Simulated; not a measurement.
# H7NOSi2: single points with varied inputs, part 2 of 2

Gaussian basis; the settings change from run to run.

**7. PBEsol/6-31G**

Options: atoms shaken by 0.15 Å, D3(BJ) dispersion.

Input file in.yaml:

```yaml
crystal:
  periodic: [false, false, false]
  atoms:
    - {symbol: N, position_ang: [0.471990, 0.796167, 1.451442]}
    - {symbol: Si, position_ang: [0.341369, -0.040625, 0.091446]}
    - {symbol: O, position_ang: [0.415066, -1.463113, 0.757187]}
    - {symbol: Si, position_ang: [-0.865598, -0.270680, -1.558374]}
    - {symbol: H, position_ang: [1.013858, 1.616586, 1.746180]}
    - {symbol: H, position_ang: [-0.677167, 1.468245, 1.450957]}
    - {symbol: H, position_ang: [1.964997, -0.219989, -0.142450]}
    - {symbol: H, position_ang: [0.786756, -2.058006, 1.866857]}
    - {symbol: H, position_ang: [-0.444163, 1.135964, -2.412549]}
    - {symbol: H, position_ang: [-1.058480, -1.229846, -2.456802]}
    - {symbol: H, position_ang: [-2.067549, 0.284948, -1.158314]}
basis:
  gaussian: {orbitals: 6-31G}
hamiltonian: {xc: {name: PBEsol}, dispersion: d3bj}
output: {forces: true}
```

Started as:

```bash
> dft run in.yaml --threads 4 --pin off --events-out ev --progress --plain --max-ram 10444MiB
```

What it wrote, shortened:

```text
Functional definition: PBEsol
  name "PBEsol"
  cite "Perdew et al., Phys. Rev. Lett. 100, 136406 (2008) doi:10.1103/PhysRevLett.100.136406"
  cite "Perdew, Burke & Ernzerhof, Phys. Rev. Lett. 77, 3865 (1996) doi:10.1103/PhysRevLett.77.3865"
  parent pbesol
[...]
712 factors; integrals over basis functions are off by at most 2.1e-4 eV
[...]
mean field -19342.00487964 eV, -710.8055688448 hartree, gradient 1.5e-5 eV, S^2 0.000000; 0 other end points of the search recorded, 0 dependent functions left out
[...]
reference -19342.00491700 eV, -710.8055702181 hartree; 25, 25 occupied and 33, 33 virtual orbitals, 712 factors
Total energy: -19342.10918820 eV, -710.8094021140 hartree
Atom 0 at     0.471990     0.796167     1.451442 Å, force    -5.299379     8.376660     5.007680 eV/Å
Atom 1 at     0.341369    -0.040625     0.091446 Å, force     7.345687    -0.390553    -2.250232 eV/Å
Atom 2 at     0.415066    -1.463113     0.757187 Å, force    -0.187340   -10.633129     6.707500 eV/Å
Atom 3 at    -0.865598    -0.270680    -1.558374 Å, force     0.027374     4.666220    -2.658440 eV/Å
Atom 4 at     1.013858     1.616586     1.746180 Å, force     0.880563    -0.234117    -0.275724 eV/Å
Atom 5 at    -0.677167     1.468245     1.450957 Å, force     3.062878    -2.181731     0.754981 eV/Å
Atom 6 at     1.964997    -0.219989    -0.142450 Å, force    -0.676725     1.280764    -1.057775 eV/Å
Atom 7 at     0.786756    -2.058006     1.866857 Å, force    -1.599103     3.306755    -5.012610 eV/Å
Atom 8 at    -0.444163     1.135964    -2.412549 Å, force    -0.241376    -1.559199     0.660481 eV/Å
Atom 9 at    -1.058480    -1.229846    -2.456802 Å, force    -0.309845    -3.467670    -2.718037 eV/Å
Atom 10 at    -2.067549     0.284948    -1.158314 Å, force    -3.002733     0.836000     0.842176 eV/Å
Dipole moment:    -0.237238     0.319442     0.252185 e Å
```

Wall time 0.5 s (4 threads of Intel Xeon 6975P-C, shared host).

Largest force 12.573 eV/Å, dipole 2.26 D.

**8. B2PLYP/cc-pVDZ**

Options: finite nuclei.

Input file in.yaml:

```yaml
crystal:
  periodic: [false, false, false]
  atoms:
    - {symbol: N, position_ang: [0.428641, 1.109578, 1.294791]}
    - {symbol: Si, position_ang: [0.573869, -0.246086, 0.264591]}
    - {symbol: O, position_ang: [0.159983, -1.697794, 0.939514]}
    - {symbol: Si, position_ang: [-0.878956, -0.056683, -1.558301]}
    - {symbol: H, position_ang: [1.222064, 1.558471, 1.717520]}
    - {symbol: H, position_ang: [-0.447680, 1.469781, 1.631067]}
    - {symbol: H, position_ang: [2.014393, -0.244912, -0.120560]}
    - {symbol: H, position_ang: [0.623188, -1.959370, 1.737623]}
    - {symbol: H, position_ang: [-0.443939, 1.064054, -2.437055]}
    - {symbol: H, position_ang: [-0.929497, -1.301347, -2.371323]}
    - {symbol: H, position_ang: [-2.256768, 0.247303, -1.077365]}
basis:
  gaussian: {orbitals: cc-pVDZ, nuclear_model: gaussian}
hamiltonian: {xc: {name: B2PLYP}}
output: {forces: true}
```

Launched as before.

What it wrote, shortened:

```text
Functional definition: B2PLYP
  name "B2PLYP"
  cite "Grimme, J. Chem. Phys. 124, 034108 (2006) doi:10.1063/1.2148954"
  cite "Becke, Phys. Rev. A 38, 3098 (1988) doi:10.1103/PhysRevA.38.3098"
  cite "Lee, Yang & Parr, Phys. Rev. B 37, 785 (1988) doi:10.1103/PhysRevB.37.785"
[...]
931 factors; integrals over basis functions are off by at most 1.1e-3 eV
[...]
mean field -19392.27138450 eV, -712.6528288267 hartree, gradient 3.8e-6 eV, S^2 0.000000; 0 other end points of the search recorded, 0 dependent functions left out
12 core orbitals not correlated: weight in the atoms' cores, before any rotation towards them, 1.000 or more for the frozen orbitals, at most 0.000 for the correlated occupied ones
reference -19392.27156714 eV, -712.6528355387 hartree; 13, 13 occupied and 74, 74 virtual orbitals, 931 factors
second order -18.69516648 eV of doubles, -0.00000000 eV of singles
[...]
Atom 1 at     0.573869    -0.246086     0.264591 Å, force     0.438976     0.487903    -0.795898 eV/Å
Atom 2 at     0.159983    -1.697794     0.939514 Å, force    -0.564280    -1.110723     0.224015 eV/Å
Atom 3 at    -0.878956    -0.056683    -1.558301 Å, force    -0.009399    -0.022192    -0.000465 eV/Å
Atom 4 at     1.222064     1.558471     1.717520 Å, force     0.288211     0.177161     0.191543 eV/Å
Atom 5 at    -0.447680     1.469781     1.631067 Å, force    -0.315603     0.138936     0.142877 eV/Å
Atom 6 at     2.014393    -0.244912    -0.120560 Å, force     0.091673     0.027479    -0.053630 eV/Å
Atom 7 at     0.623188    -1.959370     1.737623 Å, force     0.184326    -0.060696     0.280658 eV/Å
Atom 8 at    -0.443939     1.064054    -2.437055 Å, force     0.021505     0.076748    -0.064468 eV/Å
Atom 9 at    -0.929497    -1.301347    -2.371323 Å, force    -0.007428    -0.075042    -0.067464 eV/Å
Atom 10 at    -2.256768     0.247303    -1.077365 Å, force    -0.094798     0.022081     0.020314 eV/Å
Dipole moment:     0.196540     0.214785     0.490117 e Å
```

It took 1.7 s on 4 threads of Intel Xeon 6975P-C, shared host.

Largest force 1.266 eV/Å, dipole 2.74 D.

**9. revPBE0/6-31++G****

Set apart from the defaults: multiplicity 3.

in.yaml: that of step 8 with these lines changed.

```diff
@@ -15,4 +15,5 @@
 basis:
-  gaussian: {orbitals: cc-pVDZ, nuclear_model: gaussian}
-hamiltonian: {xc: {name: B2PLYP}}
+  gaussian: {orbitals: "6-31++G**"}
+magnetization: {spin_polarized: true, initial_magnetization: 2}
+hamiltonian: {xc: {name: revPBE0}}
 output: {forces: true}
```

Same command.

What it wrote, shortened:

```text
Functional definition: revPBE0
  name "revPBE0"
  cite "Zhang & Yang, Phys. Rev. Lett. 80, 890 (1998) doi:10.1103/PhysRevLett.80.890"
  cite "Adamo & Barone, J. Chem. Phys. 110, 6158 (1999) doi:10.1063/1.478522"
  cite "Perdew, Burke & Ernzerhof, Phys. Rev. Lett. 77, 3865 (1996) doi:10.1103/PhysRevLett.77.3865"
[...]
1118 factors; integrals over basis functions are off by at most 1.5e-3 eV
[...]
mean field -19397.30152586 eV, -712.8376831120 hartree, gradient 2.8e-5 eV, S^2 2.008834; 7 other end points of the search recorded, 0 dependent functions left out
[...]
reference -19397.30160284 eV, -712.8376859411 hartree; 26, 24 occupied and 100, 102 virtual orbitals, 1118 factors
Total energy: -19397.30160284 eV, -712.8376859411 hartree
Atom 0 at     0.428641     1.109578     1.294791 Å, force    -0.727763     0.452314     0.621387 eV/Å
Atom 1 at     0.573869    -0.246086     0.264591 Å, force     0.860184    -2.067640    -1.985370 eV/Å
Atom 2 at     0.159983    -1.697794     0.939514 Å, force    -0.424804    -0.331468     0.084662 eV/Å
Atom 3 at    -0.878956    -0.056683    -1.558301 Å, force    -0.431249     0.609068    -0.273789 eV/Å
Atom 4 at     1.222064     1.558471     1.717520 Å, force     1.724924     1.233531     0.541435 eV/Å
Atom 5 at    -0.447680     1.469781     1.631067 Å, force    -1.248293     0.355753     0.502890 eV/Å
Atom 6 at     2.014393    -0.244912    -0.120560 Å, force    -0.084954     0.038741     0.103170 eV/Å
Atom 7 at     0.623188    -1.959370     1.737623 Å, force     0.137391    -0.021977     0.280614 eV/Å
Atom 8 at    -0.443939     1.064054    -2.437055 Å, force     0.084653     0.080128     0.077818 eV/Å
Atom 9 at    -0.929497    -1.301347    -2.371323 Å, force     0.141999    -0.266198     0.124955 eV/Å
Atom 10 at    -2.256768     0.247303    -1.077365 Å, force    -0.032088    -0.082253    -0.077772 eV/Å
Dipole moment:    -0.044453    -0.175981    -0.229855 e Å
```

It took 4.5 s on 4 threads of Intel Xeon 6975P-C, shared host.

Largest force 2.993 eV/Å, dipole 1.41 D, ⟨S²⟩ 2.009.

**10. wB97X/6-31G***

Set apart from the defaults: high accuracy.

in.yaml: that of step 9 with these lines changed.

```diff
@@ -15,5 +15,5 @@
 basis:
-  gaussian: {orbitals: "6-31++G**"}
-magnetization: {spin_polarized: true, initial_magnetization: 2}
-hamiltonian: {xc: {name: revPBE0}}
+  gaussian: {orbitals: "6-31G*"}
+hamiltonian: {xc: {name: wB97X}}
+accuracy: high
 output: {forces: true}
```

The command is unchanged.

What it wrote, shortened:

```text
Functional definition: wB97X
  name "wB97X"
  cite "Chai & Head-Gordon, J. Chem. Phys. 128, 084106 (2008) doi:10.1063/1.2834918"
  cite "Becke, J. Chem. Phys. 107, 8554 (1997) doi:10.1063/1.475007"
[...]
  # The coefficients of nought are those of the uniform gas.
[...]
      + exact_x_lr(omega)
[...]
      + integral(e_c_pw_opposite_spin*poly(b97_u_opposite, 1, cos1, cos2, cos3, cos4))
1864 factors; integrals over basis functions are off by at most 3.8e-9 eV
399 factors; integrals over basis functions are off by at most 2.2e-9 eV
[...]
mean field -19405.63062899 eV, -713.1437720064 hartree, gradient 2.4e-8 eV, S^2 0.000000; 0 other end points of the search recorded, 0 dependent functions left out
[...]
reference -19405.63062548 eV, -713.1437718776 hartree; 25, 25 occupied and 57, 57 virtual orbitals, 1864 factors
Total energy: -19405.63062548 eV, -713.1437718776 hartree
[...]
Atom 1 at     0.573869    -0.246086     0.264591 Å, force     0.026379     0.130982    -0.480673 eV/Å
Atom 2 at     0.159983    -1.697794     0.939514 Å, force    -0.274219    -0.438807    -0.005596 eV/Å
Atom 3 at    -0.878956    -0.056683    -1.558301 Å, force     0.119045    -0.026541     0.158744 eV/Å
Atom 4 at     1.222064     1.558471     1.717520 Å, force     0.141643     0.076477     0.085752 eV/Å
Atom 5 at    -0.447680     1.469781     1.631067 Å, force    -0.159601     0.060675     0.054091 eV/Å
Atom 6 at     2.014393    -0.244912    -0.120560 Å, force     0.025605     0.026605    -0.018072 eV/Å
Atom 7 at     0.623188    -1.959370     1.737623 Å, force     0.134658    -0.035589     0.200079 eV/Å
Atom 8 at    -0.443939     1.064054    -2.437055 Å, force    -0.011107     0.012259    -0.021364 eV/Å
Atom 9 at    -0.929497    -1.301347    -2.371323 Å, force    -0.003351     0.003556    -0.020305 eV/Å
Atom 10 at    -2.256768     0.247303    -1.077365 Å, force    -0.014877     0.008960    -0.017866 eV/Å
Dipole moment:     0.222407     0.233621     0.501738 e Å
```

It took 6 s on 4 threads of Intel Xeon 6975P-C, shared host; peak memory 0.55 GiB.

Largest force 0.517 eV/Å, dipole 2.87 D.

**11. All runs side by side**

```
              level  charge  multiplicity               geometry  functions  energy (eV)   time
       PBE0/cc-pVTZ       0             3                relaxed        226   -19425.690    7 s
   SPW92/def2-TZVPP       0             1                relaxed        244   -19319.195  1.4 s
      B97/def2-TZVP       0             1                relaxed        178   -19407.075  1.1 s
   B2PLYP/def2-TZVP       0             1                 shaken        178   -19400.739  3.8 s
r2SCAN0/def2-mTZVPP       0             1  relaxed, point charge        137   -19406.031  1.5 s
       PBEsol/6-31G       0             1                 shaken         58   -19342.109  0.5 s
     B2PLYP/cc-pVDZ       0             1                relaxed         99   -19397.319  1.7 s
  revPBE0/6-31++G**       0             3                relaxed        126   -19397.302  4.5 s
       wB97X/6-31G*       0             1                relaxed         82   -19405.631    6 s
```

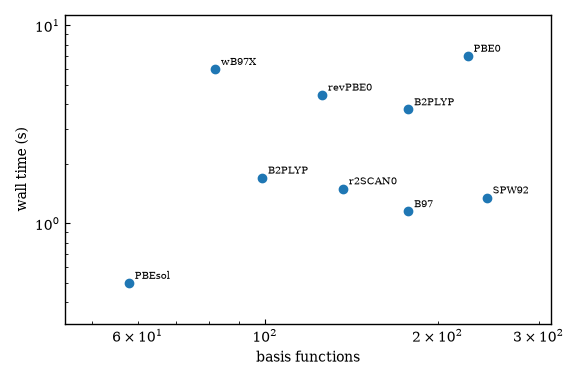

Wall time against the number of basis functions (shared host).

**12. What came out**

What follows sums up all 2 parts.

| quantity | value |
| --- | --- |
| runs | 9 |
| quickest | PBEsol/6-31G, 0.5 s |
| slowest | PBE0/cc-pVTZ, 7 s |
| spread of total energies, same state and geometry | 87.9 eV |
| dipole, same state and geometry | 2.62 to 2.87 D |

**Reading.** PBE0/cc-pVTZ took 14 times as long as PBEsol/6-31G. The jobs differ in tasks and options as well as level. The totals spread over 88 eV; they can't be compared across methods or bases. At the PBE0-D4/def2-TZVP geometry and in the same state, the sound runs without point charges leave forces up to 1.27 eV/Å (B2PLYP/cc-pVDZ), against 12.6 eV/Å where the atoms were moved. At that geometry and state the dipole changes by 9 % between the lowest and highest value.
